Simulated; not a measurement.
Input structure:

```
Th Ge S
1.0
     4.00563    0.00000    0.00000
     0.00000    4.00563    0.00000
     0.00000    0.00000   17.32072
Th Ge S
4 4 4
Direct
  0.00000 0.00000 0.13995
  0.50000 0.50000 0.36005
  0.50000 0.50000 0.63995
  0.00000 0.00000 0.86005
  0.00000 0.50000 0.00000
  0.50000 0.00000 0.00000
  0.50000 0.00000 0.50000
  0.00000 0.50000 0.50000
  0.00000 0.00000 0.31303
  0.50000 0.50000 0.18697
  0.50000 0.50000 0.81303
  0.00000 0.00000 0.68697
```

Q: Before looking at a picture, describe the arrangement of atoms.

A: It has the composition ThGeS. It belongs to space group I4/mmm (No. 139) and has a body-centred tetragonal lattice. The cell comprises 4 formula units: 4 Th, 4 Ge, 4 S. Th is coordinated by five S and four Ge (2.95 to 3.00 Å to S, 3.14 Å to Ge). S bonds to five Th at 2.95 to 3.00 Å. The bonds build a three-dimensional framework.

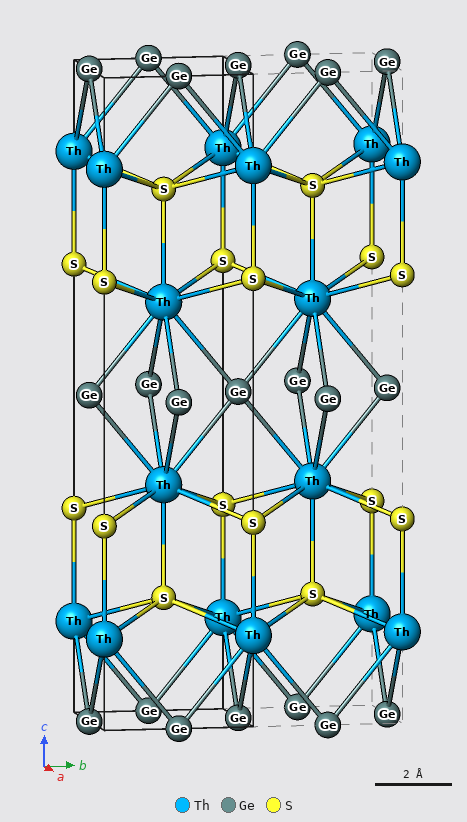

The crystal in a ball-and-stick representation, seen slightly off an axis. Shown are 1×2×1 repeats of the conventional unit cell, one of them outlined in solid lines. Colours: thorium blue, germanium teal, sulfur yellow.

The structure comes from a structure as deposited in the Crystallography Open Database. It was relaxed with the program, DFT PBEsol, scalar-relativistic, plane waves, PAW under a constraint or pressure on the cell, so some stress remains.

At this level of theory the cell isn't at rest (stretched, at -6 GPa), so its distances can differ from those at equilibrium, the more so the softer the solid.

Cost: a run of the PBEsol fixed-volume relaxation behind this (6 atoms in its input) took 13 s (wall time) on 4 threads of AMD EPYC 7B13 (Zen 3), with a peak memory of 0.65 GiB. Command: `dft run input.yaml --threads 4 --pin off --max-ram 8192MiB --backend cpu --events-out ev --progress --plain --runs-dir out`. The host was shared, and the program was a development build.
